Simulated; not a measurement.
# NbRu: a two-dimensional strain map, part 2 of 3

Aim: for NbRu, strain the cell in the xy plane and along z independently.

DFT r2SCAN, scalar-relativistic, plane waves, PAW.

## Step 14: p = -0.015, q = -0.030

Input file input.yaml:

```yaml
crystal:
  lattice:
    - [3.13624, 0.0, 0.0]
    - [0.0, 3.13624, 0.0]
    - [0.0, 0.0, 3.08848]
  atoms:
    - { symbol: Nb, position: [0.0, 0.0, 0.0] }
    - { symbol: Ru, position: [0.5, 0.5, 0.5] }
basis:
  ecutwfc: 500
kpoints:
  mp_grid: { grid: [16, 16, 16] }
hamiltonian:
  xc: r2scan
scf:
  occupations: { method: gaussian, width: 0.15 }
output:
  forces: true
  stress: true
  eigenvalues: true
```

Started as:

```console
dft run input.yaml --threads 1 --pin off --max-ram 2560MiB --backend cpu --events-out ev --progress --plain --runs-dir out
```

Log, cut to the lines that bear on the results:

```text
[...]
SCF converged after 8 iterations
Free energy (F): -10454.724039 eV
[...]
E sigma→0 (E₀):  -10454.707581 eV
Entropy (-TS):   -0.032915 eV (-16.458 meV/atom)
Fermi energy:    22.049693 eV
[...]
--- Forces (eV/Å), atoms counted from 1 ---
  atom   1  Nb    -0.00000000     0.00000000     0.00000000
  atom   2  Ru     0.00000000    -0.00000000     0.00000000
[...]
--- Stress (GPa, compression-positive) ---
       10.664212       0.000000       0.000000
        0.000000      10.664212       0.000000
        0.000000       0.000000       8.648433
  P = ⅓ Tr σ = 9.9923 GPa (99.923 kbar)
--- Band table (eV; the first three rows and the last of 405) ---
  k-point 0: bands = ["-53.4082", "-35.4072", "-22.6084", "-22.6084", "-22.5973", "-10.5393", "-10.5393", "-10.5089", "13.8005", "15.5750", "15.6069", "19.3016", "19.4562", "19.4562", "22.8719", "23.1087", "25.8026", "25.8026", "25.8199"]
[...]
```

Wall time 30 s (1 thread of Arm Neoverse V1, shared host); peak memory 0.56 GiB.

## Step 15: p = -0.015, q = 0.000

input.yaml, as its differences from that of step 14:

```diff
@@ -4,3 +4,3 @@
     - [0.0, 3.13624, 0.0]
-    - [0.0, 0.0, 3.08848]
+    - [0.0, 0.0, 3.184]
   atoms:
```

Started as:

```console
dft run input.yaml --threads 1 --pin off --max-ram 2560MiB --backend cpu --events-out ev --progress --plain --runs-dir out
```

Log, cut to the lines that bear on the results:

```text
[...]
SCF converged after 7 iterations
Free energy (F): -10454.758349 eV
[...]
E sigma→0 (E₀):  -10454.741412 eV
Entropy (-TS):   -0.033874 eV (-16.937 meV/atom)
Fermi energy:    21.277170 eV
[...]
--- Forces (eV/Å), atoms counted from 1 ---
  atom   1  Nb    -0.00000000     0.00000000     0.00000000
  atom   2  Ru     0.00000000    -0.00000000     0.00000000
[...]
--- Stress (GPa, compression-positive) ---
        0.752551       0.000000       0.000000
        0.000000       0.752551       0.000000
        0.000000       0.000000       3.661901
  P = ⅓ Tr σ = 1.7223 GPa (17.223 kbar)
--- Band table (eV; the first three rows and the last of 405) ---
  k-point 0: bands = ["-54.1247", "-36.2222", "-23.3156", "-23.3154", "-23.3154", "-11.3669", "-11.3418", "-11.3418", "13.1509", "15.0737", "15.1001", "18.6851", "18.6851", "18.8223", "22.0822", "22.3028", "24.8664", "24.8834", "24.8834"]
[...]
```

It took 27 s on 1 thread of Arm Neoverse V1, shared host; peak memory 0.56 GiB.

## Step 16: p = -0.015, q = 0.030

input.yaml, as its differences from that of step 15:

```diff
@@ -4,3 +4,3 @@
     - [0.0, 3.13624, 0.0]
-    - [0.0, 0.0, 3.184]
+    - [0.0, 0.0, 3.27952]
   atoms:
```

Started as:

```console
dft run input.yaml --threads 1 --pin off --max-ram 2560MiB --backend cpu --events-out ev --progress --plain --runs-dir out
```

Log, cut to the lines that bear on the results:

```text
Warning: RAYON_NUM_THREADS=1 ignored (pool sized by the plan → 1); use --threads N
[...]
Pseudopotentials: kind: paw
Pseudopotential: Nb, paw, valence charge 13, recommended cutoff 500 eV (meta_gga), Nb.paw
Pseudopotential: Ru, paw, valence charge 16, recommended cutoff 500 eV (meta_gga), Ru.paw
Functional definition: r2SCAN
[...]
Crystal: 2 atoms, lattice volume = 32.257 Å³
[...]
--- Stress (GPa, compression-positive) ---
       -7.289590       0.000000       0.000000
        0.000000      -7.289590       0.000000
        0.000000       0.000000      -1.460571
  P = ⅓ Tr σ = -5.3466 GPa (-53.466 kbar)
--- Band table (eV; the first three rows and the last of 405) ---
  k-point 0: bands = ["-54.7896", "-37.0108", "-23.9748", "-23.9748", "-23.9727", "-12.1836", "-12.1169", "-12.1169", "12.5458", "14.5742", "14.6514", "17.9860", "17.9860", "18.3623", "21.1142", "21.7178", "23.9673", "24.0159", "24.0159"]
[...]
```

Run time: 27 s. Hardware: 1 thread of Arm Neoverse V1, shared host; peak memory 0.56 GiB.

## Step 17: Point p = 0.000, q = -0.015

input.yaml, as its differences from that of step 16:

```diff
@@ -2,5 +2,5 @@
   lattice:
-    - [3.13624, 0.0, 0.0]
-    - [0.0, 3.13624, 0.0]
-    - [0.0, 0.0, 3.27952]
+    - [3.184, 0.0, 0.0]
+    - [0.0, 3.184, 0.0]
+    - [0.0, 0.0, 3.13624]
   atoms:
```

Started as:

```console
dft run input.yaml --threads 1 --pin off --max-ram 2560MiB --backend cpu --events-out ev --progress --plain --runs-dir out
```

Log, cut to the lines that bear on the results:

```text
[...]
SCF converged after 7 iterations
Free energy (F): -10454.757253 eV
[...]
E sigma→0 (E₀):  -10454.739678 eV
Entropy (-TS):   -0.035151 eV (-17.575 meV/atom)
Fermi energy:    20.900862 eV
[...]
--- Forces (eV/Å), atoms counted from 1 ---
  atom   1  Nb     0.00000000     0.00000000     0.00000000
  atom   2  Ru     0.00000000     0.00000000     0.00000000
[...]
--- Stress (GPa, compression-positive) ---
       -1.330234       0.000000       0.000000
        0.000000      -1.330234       0.000000
        0.000000       0.000000      -3.327573
  P = ⅓ Tr σ = -1.9960 GPa (-19.960 kbar)
--- Band table (eV; the first three rows and the last of 405) ---
  k-point 0: bands = ["-54.4717", "-36.6201", "-23.6623", "-23.6623", "-23.6553", "-11.7590", "-11.7590", "-11.7333", "12.8383", "14.8272", "14.8549", "18.3089", "18.4510", "18.4510", "21.6948", "21.9138", "24.4206", "24.4206", "24.4354"]
[...]
```

Wall time 27 s (1 thread of Arm Neoverse V1, shared host); peak memory 0.56 GiB.

## Step 18: At p = 0.000, q = 0.015

input.yaml, as its differences from that of step 17:

```diff
@@ -4,3 +4,3 @@
     - [0.0, 3.184, 0.0]
-    - [0.0, 0.0, 3.13624]
+    - [0.0, 0.0, 3.23176]
   atoms:
@@ -20 +20,5 @@
   eigenvalues: true
+  write_density: true
+  write_potential: true
+  elf: true
+  volumetric_format: npy
```

Started as:

```console
dft run input.yaml --threads 1 --pin off --max-ram 2560MiB --backend cpu --events-out ev --progress --plain --runs-dir out
```

Log, cut to the lines that bear on the results:

```text
[...]
SCF converged after 7 iterations
Free energy (F): -10454.724826 eV
[...]
E sigma→0 (E₀):  -10454.706602 eV
Entropy (-TS):   -0.036448 eV (-18.224 meV/atom)
Fermi energy:    20.169791 eV
[...]
--- Forces (eV/Å), atoms counted from 1 ---
  atom   1  Nb    -0.00000000    -0.00000000     0.00000000
  atom   2  Ru     0.00000000     0.00000000     0.00000000
[...]
--- Stress (GPa, compression-positive) ---
       -9.626919       0.000000       0.000000
        0.000000      -9.626919       0.000000
        0.000000       0.000000      -6.893850
  P = ⅓ Tr σ = -8.7159 GPa (-87.159 kbar)
--- Band table (eV; the first three rows and the last of 405) ---
  k-point 0: bands = ["-55.1493", "-37.3961", "-24.3336", "-24.3336", "-24.3308", "-12.5443", "-12.5232", "-12.5232", "12.2358", "14.3493", "14.3723", "17.7233", "17.7233", "17.8493", "20.9459", "21.1500", "23.5361", "23.5508", "23.5508"]
[...]
```

It took 36 s on 1 thread of Arm Neoverse V1, shared host; peak memory 0.56 GiB.

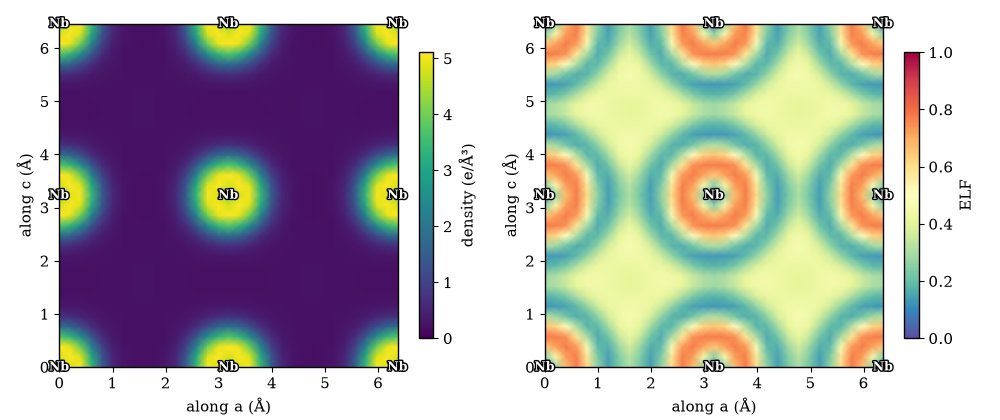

Density (left) and ELF (right) in a lattice plane of the grid's cell (edges 3.18 and 3.23 Å, at 0.000 of the third edge), which holds Nb. Only atoms in the plane are labelled. Both are smooth fields of the valence electrons: close to the nuclei they are not physical.

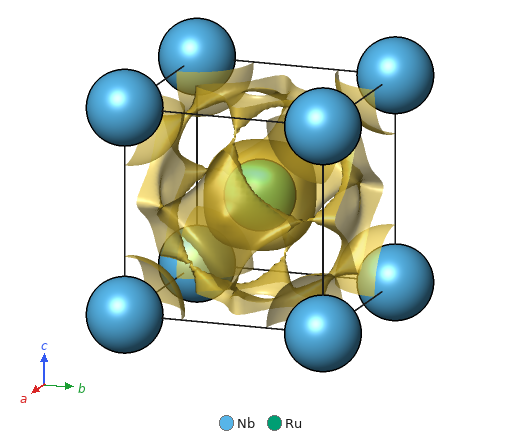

Surface of ELF = 0.40, drawn in one cell.

Outside the cores ELF peaks at 0.46 between the atoms, 1.7 Å from Ru.

## Step 19: Point p = 0.015, q = -0.030

input.yaml, as its differences from that of step 18:

```diff
@@ -2,5 +2,5 @@
   lattice:
-    - [3.184, 0.0, 0.0]
-    - [0.0, 3.184, 0.0]
-    - [0.0, 0.0, 3.23176]
+    - [3.23176, 0.0, 0.0]
+    - [0.0, 3.23176, 0.0]
+    - [0.0, 0.0, 3.08848]
   atoms:
@@ -20,5 +20 @@
   eigenvalues: true
-  write_density: true
-  write_potential: true
-  elf: true
-  volumetric_format: npy
```

Started as:

```console
dft run input.yaml --threads 1 --pin off --max-ram 2560MiB --backend cpu --events-out ev --progress --plain --runs-dir out
```

Log, cut to the lines that bear on the results:

```text
[...]
SCF converged after 7 iterations
Free energy (F): -10454.755354 eV
[...]
E sigma→0 (E₀):  -10454.738390 eV
Entropy (-TS):   -0.033928 eV (-16.964 meV/atom)
Fermi energy:    20.495081 eV
[...]
--- Forces (eV/Å), atoms counted from 1 ---
  atom   1  Nb    -0.00000000     0.00000000     0.00000000
  atom   2  Ru     0.00000000     0.00000000     0.00000000
[...]
--- Stress (GPa, compression-positive) ---
       -4.757773       0.000000       0.000000
        0.000000      -4.757773       0.000000
        0.000000       0.000000      -6.331964
  P = ⅓ Tr σ = -5.2825 GPa (-52.825 kbar)
--- Band table (eV; the first three rows and the last of 405) ---
  k-point 0: bands = ["-54.7817", "-37.0064", "-23.9832", "-23.9832", "-23.9344", "-12.1635", "-12.1635", "-12.0777", "12.5470", "14.5680", "14.6597", "17.8199", "18.2644", "18.2644", "21.0964", "21.7404", "23.9926", "23.9926", "24.0276"]
[...]
```

It took 27 s on 1 thread of Arm Neoverse V1, shared host; peak memory 0.57 GiB.

## Step 20: Point p = 0.015, q = 0.000

input.yaml, as its differences from that of step 19:

```diff
@@ -4,3 +4,3 @@
     - [0.0, 3.23176, 0.0]
-    - [0.0, 0.0, 3.08848]
+    - [0.0, 0.0, 3.184]
   atoms:
```

Started as:

```console
dft run input.yaml --threads 1 --pin off --max-ram 2560MiB --backend cpu --events-out ev --progress --plain --runs-dir out
```

Log, cut to the lines that bear on the results:

```text
[...]
SCF converged after 7 iterations
Free energy (F): -10454.692909 eV
[...]
E sigma→0 (E₀):  -10454.674050 eV
Entropy (-TS):   -0.037718 eV (-18.859 meV/atom)
Fermi energy:    19.813434 eV
[...]
--- Forces (eV/Å), atoms counted from 1 ---
  atom   1  Nb     0.00000000     0.00000000     0.00000000
  atom   2  Ru     0.00000000    -0.00000000    -0.00000000
[...]
--- Stress (GPa, compression-positive) ---
      -11.063360      -0.000000       0.000000
       -0.000000     -11.063360      -0.000000
        0.000000      -0.000000     -13.030016
  P = ⅓ Tr σ = -11.7189 GPa (-117.189 kbar)
--- Band table (eV; the first three rows and the last of 405) ---
  k-point 0: bands = ["-55.4777", "-37.7750", "-24.6600", "-24.6600", "-24.6564", "-12.9179", "-12.9179", "-12.8961", "11.9455", "14.1145", "14.1386", "17.3680", "17.4988", "17.4988", "20.5784", "20.7811", "23.1140", "23.1140", "23.1266"]
[...]
```

Wall time 28 s (1 thread of Arm Neoverse V1, shared host); peak memory 0.57 GiB.

## Step 21: Point p = 0.015, q = 0.030

input.yaml, as its differences from that of step 20:

```diff
@@ -4,3 +4,3 @@
     - [0.0, 3.23176, 0.0]
-    - [0.0, 0.0, 3.184]
+    - [0.0, 0.0, 3.27952]
   atoms:
```

Started as:

```console
dft run input.yaml --threads 1 --pin off --max-ram 2560MiB --backend cpu --events-out ev --progress --plain --runs-dir out
```

Log, cut to the lines that bear on the results:

```text
[...]
SCF converged after 7 iterations
Free energy (F): -10454.603059 eV
[...]
E sigma→0 (E₀):  -10454.583402 eV
Entropy (-TS):   -0.039314 eV (-19.657 meV/atom)
Fermi energy:    19.120968 eV
[...]
--- Forces (eV/Å), atoms counted from 1 ---
  atom   1  Nb    -0.00000000     0.00000000     0.00000000
  atom   2  Ru     0.00000000    -0.00000000    -0.00000000
[...]
--- Stress (GPa, compression-positive) ---
      -17.965686      -0.000000       0.000000
       -0.000000     -17.965686      -0.000000
        0.000000      -0.000000     -15.422677
  P = ⅓ Tr σ = -17.1180 GPa (-171.180 kbar)
--- Band table (eV; the first three rows and the last of 405) ---
  k-point 0: bands = ["-56.1192", "-38.5135", "-25.2977", "-25.2977", "-25.2927", "-13.6632", "-13.6455", "-13.6455", "11.3857", "13.6587", "13.6787", "16.8112", "16.8112", "16.9272", "19.8677", "20.0567", "22.2778", "22.2903", "22.2903"]
[...]
```

Run time: 36 s. Hardware: 1 thread of Arm Neoverse V1, shared host; peak memory 0.58 GiB.

## Step 22: Point p = 0.030, q = -0.015

input.yaml, as its differences from that of step 21:

```diff
@@ -2,5 +2,5 @@
   lattice:
-    - [3.23176, 0.0, 0.0]
-    - [0.0, 3.23176, 0.0]
-    - [0.0, 0.0, 3.27952]
+    - [3.27952, 0.0, 0.0]
+    - [0.0, 3.27952, 0.0]
+    - [0.0, 0.0, 3.13624]
   atoms:
```

Started as:

```console
dft run input.yaml --threads 1 --pin off --max-ram 2560MiB --backend cpu --events-out ev --progress --plain --runs-dir out
```

Log, cut to the lines that bear on the results:

```text
[...]
SCF converged after 7 iterations
Free energy (F): -10454.663139 eV
[...]
E sigma→0 (E₀):  -10454.645158 eV
Entropy (-TS):   -0.035962 eV (-17.981 meV/atom)
Fermi energy:    19.429239 eV
[...]
--- Forces (eV/Å), atoms counted from 1 ---
  atom   1  Nb     0.00000000     0.00000000     0.00000000
  atom   2  Ru     0.00000000    -0.00000000     0.00000000
[...]
--- Stress (GPa, compression-positive) ---
      -13.804683       0.000000       0.000000
        0.000000     -13.804683       0.000000
        0.000000       0.000000     -15.465532
  P = ⅓ Tr σ = -14.3583 GPa (-143.583 kbar)
--- Band table (eV; the first three rows and the last of 405) ---
  k-point 0: bands = ["-55.7741", "-38.1432", "-24.9654", "-24.9654", "-24.9267", "-13.3013", "-13.3013", "-13.2274", "11.6745", "13.8686", "13.9492", "16.9071", "17.3174", "17.3174", "20.0152", "20.6108", "22.7088", "22.7088", "22.7377"]
[...]
```

Run time: 29 s. Hardware: 1 thread of Arm Neoverse V1, shared host; peak memory 0.58 GiB.

[end of part 2 of 3]
